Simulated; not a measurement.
# Heat capacity of RbCl from its phonons

RbCl (space group Fm3̄m, No. 225), with a = 6.698 Å. The phonons behind the curve were computed with PBE by linear response on a 4 × 4 × 4 mesh of wavevectors (a plane-wave cutoff of 420 eV and 8 × 8 × 8 k-points), at the computed lattice constants.

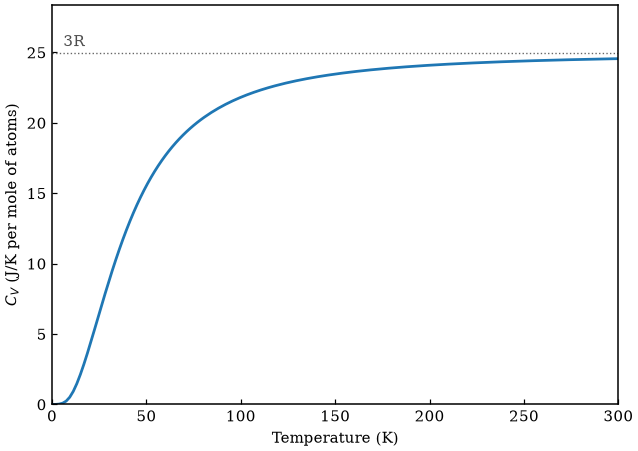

At 300 K the heat capacity is 24.6 J/K per mole of atoms, 98 % of the classical 3R = 24.9. It passes half of the classical value at 40 K. The highest phonon frequency is 161 cm⁻¹, which corresponds to 232 K: far below that temperature the stiffest modes are hardly excited. The calculation is harmonic and at constant volume, so a measured heat capacity at constant pressure lies somewhat higher at high temperature.

Run time: 89 s on 4 threads of Arm Neoverse V1, shared host (DFPT phonons, PBE, RbCl, 2 atoms, k-mesh 8×8×8, cutoff 420 eV, q-mesh 4×4×4).
